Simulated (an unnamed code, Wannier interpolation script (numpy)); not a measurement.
# Strain and the Hall conductivities of HfRu

How sensitive is the Hall response of HfRu to the lattice?

Main program and level: unnamed code; PBE, plane waves, spinors with spin–orbit coupling; Wannier interpolation.

### 1. The structure

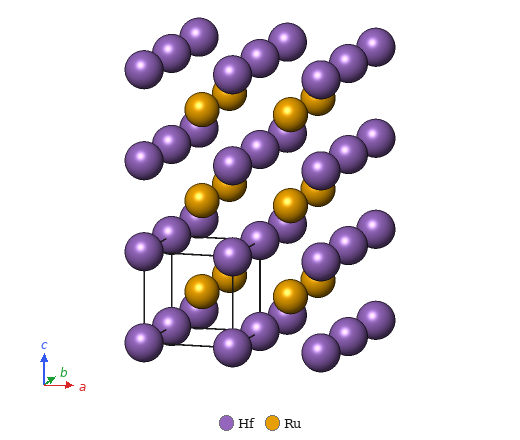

Start, viewed slightly off an axis; hafnium purple, ruthenium orange. 2×2×3 cells are drawn. Some periodic images of atoms are drawn too.

The cell is taken from the Crystallography Open Database. 

### 2. The state with spin–orbit coupling, the unnamed code

A spin Hall current needs spin–orbit coupling here, so the states are spinors from the start. The run fixes the density and the energy scale for the windows of the Wannier step. A path through the zone is solved too, as a test for the model.

Contents of input.yaml:

```yaml
crystal:
  lattice:
    - [3.233, 0.0, 0.0]
    - [0.0, 3.233, 0.0]
    - [0.0, 0.0, 3.233]
  atoms:
    - { symbol: Hf, position: [0.0, 0.0, 0.0] }
    - { symbol: Ru, position: [0.5, 0.5, 0.5] }
kpoints:
  mp_grid: { grid: [7, 7, 7] }
  band_path:
    path:
      - [0.0, 0.0, 0.0]
      - [0.0, 0.5, 0.0]
      - [0.5, 0.5, 0.0]
      - [0.0, 0.0, 0.0]
      - [0.5, 0.5, 0.5]
      - [0.0, 0.5, 0.0]
    npoints: 15
scf:
  occupations: { method: fermi_dirac, width: 0.05 }
  n_extra_bands: 26
  max_iter: 120
hamiltonian:
  xc: pbe
magnetization:
  noncollinear: true
  spin_orbit: true
output:
  write_bands: true
  eigenvalues: true
checkpoint:
  write: ck
```

Command:

```
> dft run input.yaml --threads 2 --pin off --max-ram 5120MiB --backend cpu --events-out ev --progress --plain --runs-dir out
```

Numbers of over 12 decimals in the logs are rounded to 6 here.

The log of the run:

```text
scf.n_extra_bands = 26 over 42 filled bands (N_el = 42.0): the run solves 68 bands
Engine: dft, aarch64-unknown-linux-gnu
Pseudopotentials: kind: paw_fr
Pseudopotential: Hf, paw_fr, valence charge 26, recommended cutoff 420 eV (normal), Hf.paw#standard-fr
Pseudopotential: Ru, paw_fr, valence charge 16, recommended cutoff 420 eV (normal), Ru.paw#standard-fr
Functional definition: PBE
[...]
k-point 0: bands = [... 38 lower, 21.0711, 21.0711, 21.2961, 21.2961, 24.8875, 24.8875, 24.8875, 24.8875, ... 22 higher]
  k-point 1: bands = [... 38 lower, 21.1111, 21.1111, 21.3359, 21.3359, 24.4017, 24.4017, 25.0304, 25.0304, ... 22 higher]
  k-point 2: bands = [... 38 lower, 21.1070, 21.1070, 21.5840, 21.5840, 23.2482, 23.2482, 24.9786, 24.9786, ... 22 higher]
  k-point 19: bands = [... 38 lower, 20.9101, 20.9101, 20.9137, 20.9137, 23.1551, 23.1551, 23.1775, 23.1775, ... 22 higher]
[key lines of the parts left out:]
SCF converged after 10 iterations
Magnetization: |M| = 0.0000 μB,  M = (+0.0000, +0.0000, +0.0000) μB
Free energy (F): -21621.822895 eV
Fermi energy:    22.799618 eV
```

It took 18 s on 2 threads of Arm Neoverse V1, shared host; peak memory 0.51 GiB; 36 s of CPU time.

Numbers from this step:

* Fermi energy: 22.80 eV

The run, held to time reversal, converged; its Fermi energy lies at 22.80 eV on this program's zero.

### 3. The Wannier set

Hall sums need up to millions of k-points, far too many to solve directly. Wannier functions carry the Hamiltonian from a coarse mesh to any point. States in the frozen window are kept exactly on the mesh, and the wide outer window gives the s and p orbitals states to project on.

Trial orbitals: Hf 6s, Hf 6p, Hf 5d, Ru 5s, Ru 5p and Ru 4d (36 spinor functions). The windows are counted from the Fermi energy of the run before: outer to 37.8 eV above it, frozen to 3.0 eV.

input.yaml, the sections that differ from step 2:

```yaml
kpoints:
  mp_grid: { grid: [7, 7, 7] }
checkpoint:
  read: ck
output:
  wannier:
    kmesh: [4, 4, 4]
    projections:
      - { species: Hf, l: s, shell: 6 }
      - { species: Hf, l: p, shell: 6 }
      - { species: Hf, l: d, shell: 5 }
      - { species: Ru, l: s, shell: 5 }
      - { species: Ru, l: p, shell: 5 }
      - { species: Ru, l: d, shell: 4 }
    seedname: w
    disentanglement: { window: [14.78, 60.58], frozen_window: [14.78, 25.8] }
# crystal, scf, hamiltonian, magnetization: as in step 2
```

The log of the run:

```text
Hf: the file doesn't list 6p, so it is added from the neutral free atom; the dataset's partial waves leave at most 7.4e-4 of an orbital's norm unspanned inside its sphere
Ru: the file doesn't list 5p, so it is added from the neutral free atom; the dataset's partial waves leave at most 2.3e-2 of an orbital's norm unspanned inside its sphere
[...]
Crystal: 2 atoms, lattice volume = 33.792 Å³
[...]
k-point 0: bands = [... 38 lower, 21.0711, 21.0711, 21.2961, 21.2961, 24.8875, 24.8875, 24.8875, 24.8875, ... 22 higher]
  k-point 1: bands = [... 38 lower, 21.1111, 21.1111, 21.3359, 21.3359, 24.4017, 24.4017, 25.0304, 25.0304, ... 22 higher]
  k-point 2: bands = [... 38 lower, 21.1070, 21.1070, 21.5840, 21.5840, 23.2482, 23.2482, 24.9786, 24.9786, ... 22 higher]
  k-point 19: bands = [... 38 lower, 20.9101, 20.9101, 20.9137, 20.9137, 23.1551, 23.1551, 23.1775, 23.1775, ... 22 higher]
[key lines of the parts left out:]
SCF converged after 2 iterations
Magnetization: |M| = 0.0000 μB,  M = (+0.0000, +0.0000, +0.0000) μB
Free energy (F): -21621.822895 eV
Fermi energy:    22.799621 eV
```

Elapsed: 34 s, on 2 threads; peak memory 0.76 GiB; 63 s of CPU time.

The run warns that some states missed the solver's threshold; the test on the path below shows whether that reached the model.

The run wrote the overlaps, projections and energies for the next step.

### 4. Berry-phase sums

Now the model is summed over the zone. Several meshes show the convergence; the finer ones use the symmetry of the state to skip equivalent points.

A script picks the subspace from the projections, lowers the spread by a short descent, and takes spin and orbital operators from the orthonormalised projections. Pairs of states closer than 0.02 eV are damped in the spin and orbital sums (the key broadening serves the optics alone). Meshes are rounded to multiples of the Wannier mesh, and the results are averaged over the point group, which imposes its zeros and equalities. The tops of the windows are set anew from the energies on the Wannier mesh. 

Contents of berry.in:

```
seed = w
model = projections
fermi_energy = 22.79962
temperature = 300
threads = 2
electrons = 12
meshes = 20 20 20  44 44 44  64 64 64
reduce_mesh = true
outer_window = 14.78 59.26
frozen_window = 14.78 25.80
subspace_iterations = 15
spread_steps = 150
start = atomic
broadening = 0.1
bands_file = bands.tsv
path = 0 0 0  0 0.5 0  0.5 0.5 0  0 0 0  0.5 0.5 0.5  0 0.5 0
check_window = 1.5
```

Command:

```
> python berry.py berry.in
```

The log of the run:

```text
Wannier interpolation of Berry-phase quantities

 bands 102, functions 36, k-points 64 (4 4 4), neighbours 6
 states in the outer window: 60 to 70; frozen: 16 to 20
 subspace: Omega_I = 34.4623 A^2 after 15 iterations; least singular value of the projections 3.67e-02; spread descent 44 steps; share on the trial orbitals 0.9870
 total spread 55.7757 A^2
   n      centre (A)                     spread (A^2)
   1    0.0001    0.0000    0.0000     1.7879
   2    0.0000    0.0002    0.0000     1.7879
   3    0.0000    0.0000   -0.0001     2.4334
   4    0.0000    0.0000   -0.0002     2.4334
   5   -0.0002    0.0000    0.0000     2.4331
   6    0.0000    0.0000    0.0000     2.4331
[...]
sums are averaged over 96 operations of the point group (48 with time reversal)
 Fermi level of the model for 12 electrons at 300 K: 22.7866 eV (-13 meV from the typed one)

 bands on the path within 1.5 eV of the Fermi level: miss against the run's own, r.m.s. 33.5 meV, largest 158 meV (634 levels)
 model ready after 11 s

 anomalous Hall conductivity at the Fermi level (S/cm)
   mesh            T = 0: yz          zx          xy    |  T: yz          zx          xy       seconds   points summed
   20   20   20          0.0         0.0         0.0  |         0.0         0.0         0.0      11.9      8000
   44   44   44          0.0         0.0         0.0  |         0.0         0.0         0.0       5.4      3584
   64   64   64          0.0         0.0         0.0  |         0.0         0.0         0.0      15.7     10560
 mesh 20 20 20: spin Hall z:xy x:yz y:zx     172.3     172.3     172.3; orbital    3217.5    3217.5    3217.5; Nernst   0.000   0.000   0.000
 mesh 44 44 44: spin Hall z:xy x:yz y:zx     161.2     161.2     161.2; orbital    3108.5    3108.5    3108.5; Nernst   0.000   0.000   0.000
 mesh 64 64 64: spin Hall z:xy x:yz y:zx     159.3     159.3     159.3; orbital    3135.4    3135.4    3135.4; Nernst   0.000   0.000   0.000
 largest part removed by the averaging on the shifted mesh 20 20 20 (noise of model and mesh): ahc 0, shc 25, ohc 213

 at the Fermi level, T = 300 K: states below 12.000, density of states 0.362 /eV a cell
[...]
plasma energies xx yy zz (eV):    4.167    4.167    4.167
[...]
spin Hall conductivity ((hbar/e) S/cm); rows current, columns field
   x         0.0        0.0        0.0
             0.0        0.0      159.3
             0.0     -159.3        0.0
   y         0.0        0.0     -159.3
             0.0        0.0        0.0
           159.3        0.0        0.0
   z         0.0      159.3        0.0
          -159.3        0.0        0.0
             0.0        0.0        0.0
 orbital (atom-centred) Hall conductivity ((hbar/e) S/cm); rows current, columns field
   x         0.0        0.0        0.0
             0.0        0.0     3135.4
             0.0    -3135.4        0.0
   y         0.0        0.0    -3135.4
             0.0        0.0        0.0
          3135.4        0.0        0.0
   z         0.0     3135.4        0.0
         -3135.4        0.0        0.0
             0.0        0.0        0.0
[...]
done after 44 s
```

Wall time 44 s (2 threads); peak memory 0.36 GiB.

The model follows the run's bands within 1.5 eV of the Fermi energy to 33 meV r.m.s. and 158 meV at worst, inside the 50 and 400 meV that were set as limits.

On the meshes from coarse to fine the spin Hall component z:xy at 300 K reads 172, 161 and 159 (hbar/e) S/cm. The last step changes it by about 1 %, so at the Fermi energy the sum has settled for this model.

T = 300 K, mesh [64, 64, 64]. Spin Hall conductivity, z:xy = x:yz = y:zx against shift of the Fermi energy, zero at the neutral filling:

```
shift of the Fermi energy (eV)  spin Hall conductivity, z:xy = x:yz = y:zx ((hbar/e) S/cm)
                          -1.4                                                        3.50
                          -1.2                                                        63.3
                          -1.0                                                        84.9
                          -0.8                                                         104
                          -0.6                                                         112
                          -0.4                                                         121
                          -0.2                                                         132
                           0.0                                                         159
                           0.2                                                         232
                           0.4                                                         429
                           0.6                                                         587
                           0.8                                                         529
                           1.0                                                         512
                           1.2                                                         632
                           1.4                                                         409
```

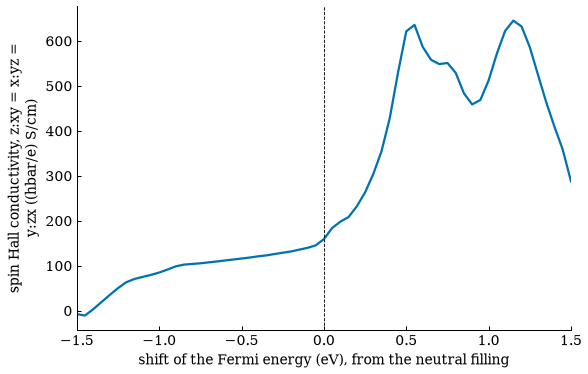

Spin Hall conductivity, z:xy = x:yz = y:zx, plotted against shift of the Fermi energy.

### 5. SCF on spinors, the unnamed code

The cell is changed (volume strain -0.030, counted from the unstrained cell), and the chain is run anew.

The cell differs from the one that the last finished run ended in (a 3.233 → 3.200 Å, b 3.233 → 3.200 Å, c 3.233 → 3.200 Å).

input.yaml, the sections that differ from step 3:

```yaml
crystal:
  lattice:
    - [3.2003412, 0.0, 0.0]
    - [0.0, 3.2003412, 0.0]
    - [0.0, 0.0, 3.2003412]
  atoms:
    - { symbol: Hf, position: [0.0, 0.0, 0.0] }
    - { symbol: Ru, position: [0.5, 0.5, 0.5] }
kpoints:
  mp_grid: { grid: [7, 7, 7] }
  band_path:
    path:
      - [0.0, 0.0, 0.0]
      - [0.0, 0.5, 0.0]
      - [0.5, 0.5, 0.0]
      - [0.0, 0.0, 0.0]
      - [0.5, 0.5, 0.5]
      - [0.0, 0.5, 0.0]
    npoints: 15
output:
  write_bands: true
  eigenvalues: true
checkpoint:
  write: ck
# scf, hamiltonian, magnetization: as in step 3
```

Command:

```
> dft run input.yaml --threads 2 --pin off --max-ram 5120MiB --backend cpu --events-out ev --progress --plain --runs-dir out
```

The log of the run:

```text
[...]
Crystal: 2 atoms, lattice volume = 32.778 Å³
Basis set: ecut = 420 eV, 619 PW (Γ)
Bands: 68, of which v1, the nominal top of the filled ones, is band 42 counted from 1 (41 counted from 0)
Symmetry: 48 space group operations + 48 with time reversal
[...]
k-points: 20 of 343
Projection manifold: j_resolved (fully-relativistic pseudo-atomic orbitals)
[...]
k-point 0: bands = [... 38 lower, 21.7981, 21.7981, 22.0240, 22.0240, 25.7389, 25.7389, 25.7389, 25.7389, ... 22 higher]
  k-point 1: bands = [... 38 lower, 21.8402, 21.8402, 22.0675, 22.0675, 25.2246, 25.2246, 25.8950, 25.8950, ... 22 higher]
  k-point 2: bands = [... 38 lower, 21.8395, 21.8395, 22.3304, 22.3304, 24.0113, 24.0113, 25.8761, 25.8761, ... 22 higher]
  k-point 19: bands = [... 38 lower, 21.6396, 21.6396, 21.6610, 21.6610, 23.9745, 23.9745, 23.9989, 23.9989, ... 22 higher]
[key lines of the parts left out:]
SCF converged after 10 iterations
Magnetization: |M| = 0.0000 μB,  M = (+0.0000, +0.0000, +0.0000) μB
Free energy (F): -21621.783689 eV
Fermi energy:    23.602039 eV
```

The job ended after 18 s (2 threads; peak memory 0.51 GiB; 36 s of CPU time).

Read from the output:

- Fermi energy: 23.60 eV

The run, held to time reversal, converged; its Fermi energy lies at 23.60 eV on this program's zero.

### 6. The Wannier set

The Wannier step is made anew for this run.

Trial orbitals: Hf 6s, Hf 6p, Hf 5d, Ru 5s, Ru 5p and Ru 4d (36 spinor functions). The windows are counted from the Fermi energy of the run before: outer to 38.6 eV above it, frozen to 3.0 eV.

input.yaml, the sections that differ from step 5:

```yaml
kpoints:
  mp_grid: { grid: [7, 7, 7] }
checkpoint:
  read: ck
output:
  wannier:
    kmesh: [4, 4, 4]
    projections:
      - { species: Hf, l: s, shell: 6 }
      - { species: Hf, l: p, shell: 6 }
      - { species: Hf, l: d, shell: 5 }
      - { species: Ru, l: s, shell: 5 }
      - { species: Ru, l: p, shell: 5 }
      - { species: Ru, l: d, shell: 4 }
    seedname: w
    disentanglement: { window: [15.44, 62.16], frozen_window: [15.44, 26.6] }
# crystal, scf, hamiltonian, magnetization: as in step 5
```

The log of the run:

```text
[...]
Crystal: 2 atoms, lattice volume = 32.778 Å³
Basis set: ecut = 420 eV, 619 PW (Γ)
Bands: 68, of which v1, the nominal top of the filled ones, is band 42 counted from 1 (41 counted from 0)
Symmetry: 48 space group operations + 48 with time reversal
[...]
k-points: 20 of 343
Projection manifold: j_resolved (fully-relativistic pseudo-atomic orbitals)
[...]
k-point 0: bands = [... 38 lower, 21.7981, 21.7981, 22.0240, 22.0240, 25.7389, 25.7389, 25.7389, 25.7389, ... 22 higher]
  k-point 1: bands = [... 38 lower, 21.8402, 21.8402, 22.0675, 22.0675, 25.2246, 25.2246, 25.8950, 25.8950, ... 22 higher]
  k-point 2: bands = [... 38 lower, 21.8395, 21.8395, 22.3304, 22.3304, 24.0113, 24.0113, 25.8761, 25.8761, ... 22 higher]
  k-point 19: bands = [... 38 lower, 21.6396, 21.6396, 21.6610, 21.6610, 23.9745, 23.9745, 23.9990, 23.9990, ... 22 higher]
[key lines of the parts left out:]
SCF converged after 2 iterations
Magnetization: |M| = 0.0000 μB,  M = (+0.0000, +0.0000, +0.0000) μB
Free energy (F): -21621.783689 eV
Fermi energy:    23.602039 eV
```

It took 33 s on 2 threads; peak memory 0.75 GiB; 63 s of CPU time.

The run warns that some states missed the solver's threshold; the test on the path below shows whether that reached the model.

The run wrote the overlaps, projections and energies for the next step.

### 7. Berry-phase sums

The script again builds its own model from the overlaps and sums it.

Contents of berry.in:

```
seed = w
model = projections
fermi_energy = 23.60204
temperature = 300
threads = 2
electrons = 12
meshes = 20 20 20  44 44 44  64 64 64
reduce_mesh = true
outer_window = 15.44 60.75
frozen_window = 15.44 26.60
subspace_iterations = 15
spread_steps = 150
start = atomic
l_leaves_out = 2 5  # p shells of the metals
broadening = 0.2
bands_file = bands.tsv
path = 0 0 0  0 0.5 0  0.5 0.5 0  0 0 0  0.5 0.5 0.5  0 0.5 0
check_window = 1.5
```

Command:

```
> python berry.py berry.in
```

The log of the run:

```text
Wannier interpolation of Berry-phase quantities

 bands 102, functions 36, k-points 64 (4 4 4), neighbours 6
 states in the outer window: 60 to 70; frozen: 16 to 20
 subspace: Omega_I = 34.1367 A^2 after 15 iterations; least singular value of the projections 3.42e-02; spread descent 143 steps; share on the trial orbitals 0.9871
 total spread 41.3101 A^2
   n      centre (A)                     spread (A^2)
   1    0.9069    0.0002    0.0000     1.3236
   2   -0.9069   -0.0002    0.0000     1.3236
   3    0.0000    0.0000    0.9068     1.3237
   4    0.0000    0.0000   -0.9068     1.3237
   5   -0.9068    0.0003    0.0000     1.3236
   6    0.9068   -0.0003    0.0000     1.3236
[...]
sums are averaged over 96 operations of the point group (48 with time reversal)
 Fermi level of the model for 12 electrons at 300 K: 23.6183 eV (+16 meV from the typed one)

 bands on the path within 1.5 eV of the Fermi level: miss against the run's own, r.m.s. 41.6 meV, largest 293 meV (580 levels)
 model ready after 19 s

 anomalous Hall conductivity at the Fermi level (S/cm)
   mesh            T = 0: yz          zx          xy    |  T: yz          zx          xy       seconds   points summed
   20   20   20          0.0         0.0         0.0  |         0.0         0.0         0.0      12.9      8000
   44   44   44          0.0         0.0         0.0  |         0.0         0.0         0.0       5.9      3584
   64   64   64          0.0         0.0         0.0  |         0.0         0.0         0.0      17.1     10560
 mesh 20 20 20: spin Hall z:xy x:yz y:zx     197.7     197.7     197.7; orbital    2769.3    2769.3    2769.3; Nernst   0.000   0.000   0.000
 mesh 44 44 44: spin Hall z:xy x:yz y:zx     193.0     193.0     193.0; orbital    2688.8    2688.8    2688.8; Nernst   0.000   0.000   0.000
 mesh 64 64 64: spin Hall z:xy x:yz y:zx     180.9     180.9     180.9; orbital    2720.1    2720.1    2720.1; Nernst   0.000   0.000   0.000
 largest part removed by the averaging on the shifted mesh 20 20 20 (noise of model and mesh): ahc 0, shc 32, ohc 128

 at the Fermi level, T = 300 K: states below 12.000, density of states 0.405 /eV a cell
[...]
plasma energies xx yy zz (eV):    4.315    4.315    4.315
[...]
spin Hall conductivity ((hbar/e) S/cm); rows current, columns field
   x         0.0        0.0        0.0
             0.0        0.0      180.9
             0.0     -180.9        0.0
   y         0.0        0.0     -180.9
             0.0        0.0        0.0
           180.9        0.0        0.0
   z         0.0      180.9        0.0
          -180.9        0.0        0.0
             0.0        0.0        0.0
 orbital (atom-centred) Hall conductivity ((hbar/e) S/cm); rows current, columns field
   x         0.0        0.0        0.0
             0.0        0.0     2720.1
             0.0    -2720.1        0.0
   y         0.0        0.0    -2720.1
             0.0        0.0        0.0
          2720.1        0.0        0.0
   z         0.0     2720.1        0.0
         -2720.1        0.0        0.0
             0.0        0.0        0.0
[...]
done after 55 s
```

It took 55 s on 2 threads; peak memory 0.45 GiB.

The model follows the run's bands within 1.5 eV of the Fermi energy to 42 meV r.m.s. and 293 meV at worst, inside the 50 and 400 meV that were set as limits.

On the meshes from coarse to fine the spin Hall component z:xy at 300 K reads 198, 193 and 181 (hbar/e) S/cm. The last step changes it by about 7 %.

(Part 1 of 2 ends here.)

[Logs and program files are shortened in this print: banners, set-up blocks, solver, clock and traceback lines can be left out without a mark of their own.]

[Logs are printed without paths, hosts, clocks, repeated set-up lines and the standing remarks that a program may print on its own settings, such as how far it seeks lower states.]

[Hosts, paths, dates, database ids (printed as entryN), source tags and the programs' standing remarks are cut or masked in the printed files.]

[Where a cell is said to come from a database of computed structures, the database is the Materials Project.]

[Lattice constants of own cells that a recipe calls measured were typed without a cited source.]
